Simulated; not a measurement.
# Field-gradient calculation of HfO2 (part 1 of 2)

HfO2 (12 atoms in the cell), computed with DFT, r2SCAN, plane-wave PAW, default files, scalar-relativistic, no spin polarisation.

It belongs to a series of runs on one base structure; here: functional r2SCAN at the relaxed positions. Figures and captions count atoms from 1; the log counts them from 0 in places.

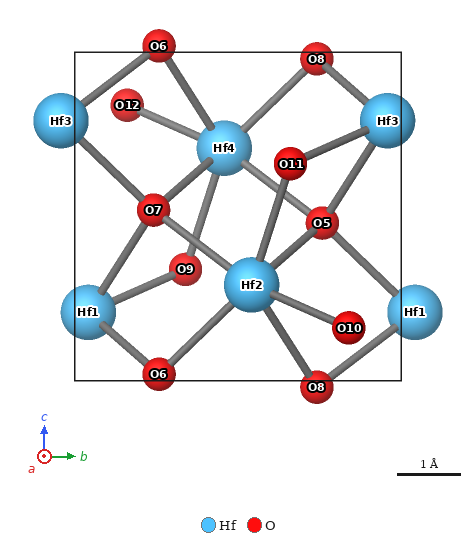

Figure 1. The structure (ball-and-stick view of the cell of the calculation, along the a axis; atoms are numbered from 1 in the order of the input). Near neighbours in the crystal (not all of them lie inside the picture): Hf has 7 O at 2.04 to 2.24 Å; O has 4 Hf at 2.14 to 2.24 Å; O has 3 Hf at 2.04 to 2.15 Å.

Results in brief:

- outcome: converged
- space group (tolerance 0.01 Å): P2₁/c (14)
- electrons treated: 152
- free energy: −67505.7323 eV
- Fermi energy: 16.077 eV
- gap on the k-point mesh: 4.62 eV
- pressure: −0.65 GPa
- field gradient V_zz (10²¹ V/m²): Hf 12.84, Hf 12.84, Hf 12.84, Hf 12.84, O −1.12, O −1.12, O −1.12, O −1.12 (the first 8 of 12 sites)
- largest force (length of the vector): 0.092 eV/Å
- hardware: 1 thread of Arm Neoverse N1, 54 GiB of memory available, shared host
- wall time: 3.3 min
- peak memory: 0.92 GiB

Warnings of the run: the field gradients leave out spin–orbit coupling. Spin–orbit coupling is left out, which matters for Hf.

Input file:
```yaml
crystal:
  lattice:
    - [5.118, 0.0, 0.0]
    - [0.0, 5.1857, 0.0]
    - [-0.8586630598, 0.0, 5.2138671406]
  atoms:
    - { symbol: Hf, position: [0.2767005651, 0.0418826106, 0.2081301495] }
    - { symbol: Hf, position: [0.7232994349, 0.5418826106, 0.2918698505] }
    - { symbol: Hf, position: [0.7232994349, 0.9581173894, 0.7918698505] }
    - { symbol: Hf, position: [0.2767005651, 0.4581173894, 0.7081301495] }
    - { symbol: O, position: [0.4465506261, 0.7583829774, 0.4802694333] }
    - { symbol: O, position: [0.5534493739, 0.2583829774, 0.0197305667] }
    - { symbol: O, position: [0.5534493739, 0.2416170226, 0.5197305667] }
    - { symbol: O, position: [0.4465506261, 0.7416170226, 0.9802694333] }
    - { symbol: O, position: [0.0726412556, 0.3392494902, 0.3389487009] }
    - { symbol: O, position: [0.9273587444, 0.8392494902, 0.1610512991] }
    - { symbol: O, position: [0.9273587444, 0.6607505098, 0.6610512991] }
    - { symbol: O, position: [0.0726412556, 0.1607505098, 0.8389487009] }
kpoints:
  mp_grid: { grid: [5, 5, 5] }
scf:
  occupations: { method: fermi_dirac, width: 0.01 }
hamiltonian:
  xc: r2scan
  pseudopotentials: { kind: paw }
output:
  forces: true
  stress: true
  populations: true
  efg:
    quadrupole_moments_barn: { Hf: 3.365, O: -0.02558 }
    contact_densities: true
  write_density: true
  write_potential: true
  elf: true
  volumetric_format: npy
```

Command:
```bash
dft run input.yaml --threads 1 --pin off --max-ram 3072MiB --backend cpu --events-out ev --progress --plain --runs-dir out
```

Output:
```
Hf: output.efg is read without spin–orbit coupling, which moves field gradients at and beside such atoms by some per cent and up to a factor of two; PAW files take it under magnetization.noncollinear and magnetization.spin_orbit
Engine: dft, aarch64-unknown-linux-gnu
Pseudopotentials: kind: paw
Pseudopotential: Hf, paw, valence charge 26, recommended cutoff 500 eV (meta_gga), Hf.paw
Pseudopotential: O, paw, valence charge 6, recommended cutoff 500 eV (meta_gga), O.paw
Functional definition: r2SCAN
  parameter k0 = 0.174
  parameter k1 = 0.065
  parameter a1 = 4.9479
  exchange = r2scan_x(k0 = k0, k1 = k1, a1 = a1)
  correlation = r2scan_c
Crystal: 12 atoms, lattice volume = 138.378 Å³
Basis set: ecut = 500 eV, 3541 PW (Γ), exchange–correlation on 160×160×160 points (64 copies of the dense FFT grid, shifted against one another)
Bands: 92, of which v1, the nominal top of the filled ones, is band 76 counted from 1 (75 counted from 0)
Symmetry: 4 space group operations
Space group: P21/c (ITA 14), of the structure as read, at distance tolerance 5.2e-5 Å
k-points: 39 of 125
Non-local potential: Hf, projectors of the file, l = 0: 3, l = 1: 2, l = 2: 2, l = 3: 3
Non-local potential: O, projectors of the file, l = 0: 2, l = 1: 2, l = 2: 1
PAW form: soft (Blöchl's): semilocal exchange-correlation on the pseudo side does not see the compensation charge
PAW frozen core: Hf, regenerated for the run's functional (the file was generated under x = pbe(κ = 0.804, μ = 0.2195149727645171), c = pbe(β = 0.06672455060314922))
PAW frozen core: O, regenerated for the run's functional (the file was generated under x = pbe(κ = 0.804, μ = 0.2195149727645171), c = pbe(β = 0.06672455060314922))
PAW one-centre angular grid: Hf, 974 points (default); XC on 160 Gauss nodes
PAW one-centre angular grid: O, 302 points (default); XC on 160 Gauss nodes
Initial density: superposition of atomic densities (neutral atoms: chi_scale 0, normalization atom), corrected by the library's trained network
Initial wavefunctions: pseudopotential atomic-orbital guess
Functional: x = r2scan, c = r2scan; τ floored in thin density (d = 2e-4 eV/Å³)
SCF iter   1: F=—  HF=-67505.534846 eV  |F-HF|=—  |Δ(HF+E_count)|=         —  Δρ=1.05e-2  dr2=1.20e-1  dr2_τ=8.15e-1  ethr=1.77e-3  ⟨swp⟩=6.0  Hψ=11166  notcnv=0  defer=214
preconditioner: auto → Resta (q_TF=auto, 2.771 Å⁻¹)  ε∞=4.9  [insulator: Δε(μ)=4.787 eV  Ē_g=19.228 eV  σ=0.010 eV  W_gap=1.00  n_scr=52 (ndim 8)  ℏωp=37.9 eV  f_vac=0.074  D(μ)=0.00/eV (n_scr^D=0)  ε∞_Penn≈4.9]
SCF iter   2: F=—  HF=-67505.734590 eV  |F-HF|=—  |Δ(HF+E_count)|=   2.00e-1  Δρ=5.56e-3  dr2=3.18e-2  dr2_τ=5.14e-3  ethr=7.86e-5  ⟨swp⟩=2.1  Hψ=7344  notcnv=0  defer=383
SCF iter   3: F=—  HF=-67505.731989 eV  |F-HF|=—  |Δ(HF+E_count)|=   2.60e-3  Δρ=3.45e-3  dr2=6.95e-3  dr2_τ=1.63e-3  ethr=2.09e-5  ⟨swp⟩=2.0  Hψ=5474  notcnv=0  defer=383
SCF iter   4: F=—  HF=-67505.732244 eV  |F-HF|=—  |Δ(HF+E_count)|=   2.55e-4  Δρ=8.72e-4  dr2=7.54e-4  dr2_τ=1.46e-4  ethr=4.58e-6  ⟨swp⟩=2.0  Hψ=5474  notcnv=0  defer=383
SCF iter   5: F=—  HF=-67505.732317 eV  |F-HF|=—  |Δ(HF+E_count)|=   7.33e-5  Δρ=1.86e-4  dr2=2.46e-5  dr2_τ=5.36e-6  ethr=4.96e-7  ⟨swp⟩=2.0  Hψ=6013  notcnv=0  defer=383
SCF iter   6: F=—  HF=-67505.732332 eV  |F-HF|=—  |Δ(HF+E_count)|=   1.50e-5  Δρ=8.32e-5  dr2=8.61e-6  dr2_τ=1.35e-6  ethr=1.62e-8  ⟨swp⟩=2.0  Hψ=5792  notcnv=0  defer=383
SCF iter   7: F=—  HF=-67505.732332 eV  |F-HF|=—  |Δ(HF+E_count)|=   6.44e-7  Δρ=1.73e-5  dr2=3.67e-7  dr2_τ=4.28e-8  ethr=5.67e-9  ⟨swp⟩=2.0  Hψ=5545  notcnv=0  defer=383
SCF iter   8: F=-67505.732332 eV  HF=-67505.732332 eV  |F-HF|=5.18e-8  |Δ(HF+E_count)|=   9.46e-8  Δρ=8.29e-6  dr2=9.22e-8  dr2_τ=8.61e-9  ethr=6.58e-11  ⟨swp⟩=14.2  Hψ=26110  notcnv=0
SCF 1 converged in 8 iterations: F = -67505.732332 eV  dr2 = 9.22e-8
  greatest PAW one-centre occupation: 0.999 electrons in one spin orbital (limit 2), on the Hf atom at site 2 (counted from 0), in its partial waves of l = 3
```

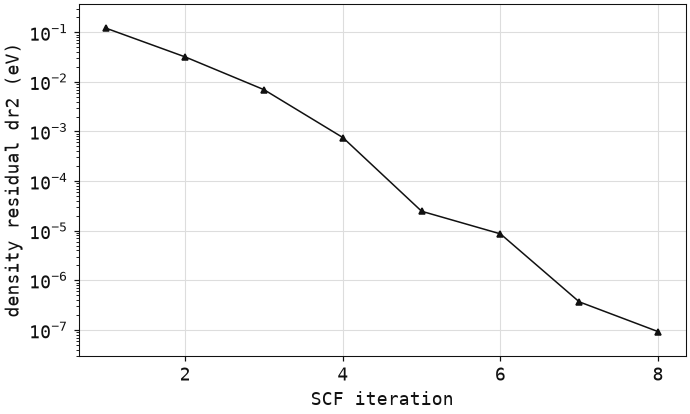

Figure 2. Convergence of the self-consistent field: density residual dr2 against the SCF iteration. The residual falls at every step.

```
SCF converged after 8 iterations
Free energy (F): -67505.732332 eV
Harris-Foulkes:  -67505.732332 eV  (|F-HF|=5.18e-8)
Internal energy: -67505.732332 eV  (E = F + TS)
E sigma→0 (E₀):  -67505.732332 eV
Fermi energy:    16.076743 eV
--- Per-component energies (eV) ---
  E_band       = -103.774644
  E_kinetic    = 3098.758175
  E_local      = -24579.550233  (includes V_loc(G=0)·N_el)
  E_nonlocal   = -4608.938493
  E_hartree    = 11249.772633
  E_xc         = -1723.635211
  E_vxc        = -2021.029499  (∫ρ·V_xc dr)
  E_paw        = -29087.406222  (= ΣΔE_a)
  E_vpaw       = 5396.513615  (= ΣTr[D̂ρ^β])
  E_aug_tail   = 0.008358  (compensation charges beyond the density's cutoff)
  E_vtau       = 110.908336  (kinetic-family band-sum trace: ∫τ·v_τ [+ j·A + Jᵃ·Aᵃ] dr)
  E_ewald      = -21855.771898
  E_core_change = 1.030560  (= ΣΔE_core)
  E_smearing   = -0.000000  (= −TS)
  E_closure    = -0.000000  (closes the sum)
  Σ components = -67505.732332   (vs F -67505.732332, Δ=0.00e0)
--- Forces (eV/Å), atoms counted from 1 ---
  atom   1  Hf    -0.07844926    -0.00536862    -0.04679183
  atom   2  Hf     0.07844926    -0.00536862     0.04679183
  atom   3  Hf     0.07844926     0.00536862     0.04679183
  atom   4  Hf    -0.07844926     0.00536862    -0.04679183
  atom   5  O      0.06554035    -0.00885979    -0.01217687
  atom   6  O     -0.06554035    -0.00885979     0.01217687
  atom   7  O     -0.06554035     0.00885979     0.01217687
  atom   8  O      0.06554035     0.00885979    -0.01217687
  atom   9  O      0.01614700    -0.00312333     0.05208448
  atom  10  O     -0.01614700    -0.00312333    -0.05208448
  atom  11  O     -0.01614700     0.00312333    -0.05208448
  atom  12  O      0.01614700     0.00312333     0.05208448
  max |Σ_I F_I| component: 1.04e-17 eV/Å
--- Stress (GPa, compression-positive) ---
       -1.178628       0.000000      -0.310606
        0.000000      -0.133913       0.000000
       -0.310610       0.000000      -0.639211
  P = ⅓ Tr σ = -0.6506 GPa (-6.506 kbar)
--- PAW observables at the nuclei: V_zz in 10²¹ V/m², potentials from the cell's mean, atoms counted from 1 ---
  atom   1  Hf V_zz =   +12.842593   η = 0.1574   by run symmetry: allowed   C_q = +1044.9419 MHz
            electrostatic potential = -14180.337505 V   contact ρ = 7525043.103073 e/Å³
  atom   2  Hf V_zz =   +12.842593   η = 0.1574   by run symmetry: allowed   C_q = +1044.9419 MHz
            electrostatic potential = -14180.337505 V   contact ρ = 7525043.103073 e/Å³
  atom   3  Hf V_zz =   +12.842593   η = 0.1574   by run symmetry: allowed   C_q = +1044.9419 MHz
            electrostatic potential = -14180.337505 V   contact ρ = 7525043.103073 e/Å³
  atom   4  Hf V_zz =   +12.842593   η = 0.1574   by run symmetry: allowed   C_q = +1044.9419 MHz
            electrostatic potential = -14180.337505 V   contact ρ = 7525043.103073 e/Å³
  atom   5  O  V_zz =    -1.118194   η = 0.9693   by run symmetry: allowed   C_q = +0.6916 MHz
            electrostatic potential = -629.995495 V   contact ρ = 2150.982629 e/Å³
  atom   6  O  V_zz =    -1.118194   η = 0.9693   by run symmetry: allowed   C_q = +0.6916 MHz
            electrostatic potential = -629.995495 V   contact ρ = 2150.982629 e/Å³
  atom   7  O  V_zz =    -1.118194   η = 0.9693   by run symmetry: allowed   C_q = +0.6916 MHz
            electrostatic potential = -629.995495 V   contact ρ = 2150.982629 e/Å³
  atom   8  O  V_zz =    -1.118194   η = 0.9693   by run symmetry: allowed   C_q = +0.6916 MHz
            electrostatic potential = -629.995495 V   contact ρ = 2150.982629 e/Å³
  atom   9  O  V_zz =    -1.311299   η = 0.8554   by run symmetry: allowed   C_q = +0.8111 MHz
            electrostatic potential = -630.518731 V   contact ρ = 2151.159864 e/Å³
  atom  10  O  V_zz =    -1.311299   η = 0.8554   by run symmetry: allowed   C_q = +0.8111 MHz
            electrostatic potential = -630.518731 V   contact ρ = 2151.159864 e/Å³
  atom  11  O  V_zz =    -1.311299   η = 0.8554   by run symmetry: allowed   C_q = +0.8111 MHz
            electrostatic potential = -630.518731 V   contact ρ = 2151.159864 e/Å³
  atom  12  O  V_zz =    -1.311299   η = 0.8554   by run symmetry: allowed   C_q = +0.8111 MHz
            electrostatic potential = -630.518731 V   contact ρ = 2151.159864 e/Å³
--- Band table (eV; the first three rows and the last of 39) ---
  k-point 0: bands = ["-48.1768", "-48.1560", "-48.1529", "-48.1522", "-16.6000", "-16.5696", "-16.5479", "-16.3443", "-16.2721", "-16.2302", "-16.2063", "-16.1690", "-16.1363", "-16.1342", "-16.0788", "-16.0277", "-5.3278", "-4.0463", "-3.8767", "-3.8690", "-3.3428", "-3.3199", "-3.1820", "-3.1010", "3.4538", "3.4657", "3.4680", "3.4681", "3.4750", "3.4770", "3.4873", "3.4878", "3.4906", "3.4921", "3.4939", "3.4977", "3.4982", "3.4982", "3.5043", "3.5056", "3.5113", "3.5120", "3.5160", "3.5179", "3.5183", "3.5275", "3.5301", "3.5382", "3.5435", "3.5594", "3.5676", "3.5938", "8.2784", "8.3577", "8.8974", "9.0680", "9.1512", "9.5326", "10.3242", "10.5775", "10.7215", "10.9224", "10.9814", "11.2059", "11.6598", "11.8073", "11.8710", "11.8909", "12.0678", "12.5970", "12.6255", "12.7349", "13.1804", "13.2895", "13.5505", "13.7707", "18.7590", "19.4344", "19.4939", "19.8205", "20.0059", "20.2205", "20.6737", "20.7635", "20.8224", "21.0076", "21.5859", "21.7709", "22.0085", "22.2890", "22.6186", "23.1254"]
  k-point 1: bands = ["-48.1748", "-48.1576", "-48.1530", "-48.1527", "-16.5738", "-16.5286", "-16.5271", "-16.3696", "-16.3045", "-16.2141", "-16.2051", "-16.1881", "-16.1400", "-16.1265", "-16.0854", "-16.0655", "-5.1745", "-4.0074", "-3.9381", "-3.8626", "-3.4248", "-3.3145", "-3.2475", "-3.1180", "3.4529", "3.4621", "3.4661", "3.4709", "3.4724", "3.4782", "3.4880", "3.4887", "3.4911", "3.4934", "3.4942", "3.4953", "3.4968", "3.5019", "3.5028", "3.5065", "3.5107", "3.5124", "3.5134", "3.5195", "3.5196", "3.5230", "3.5360", "3.5365", "3.5465", "3.5586", "3.5652", "3.5856", "8.3783", "8.5627", "9.1150", "9.1665", "9.3225", "9.6180", "10.1525", "10.4778", "10.5309", "10.8339", "11.1077", "11.2465", "11.4331", "11.7141", "11.8409", "12.0132", "12.1343", "12.3626", "12.4730", "12.8775", "12.9045", "13.2351", "13.4278", "13.6563", "18.8191", "19.2641", "19.4284", "19.8939", "20.1806", "20.2300", "20.7747", "20.9211", "21.0946", "21.1541", "21.4333", "21.7803", "22.1857", "22.3894", "22.5304", "23.1773"]
```
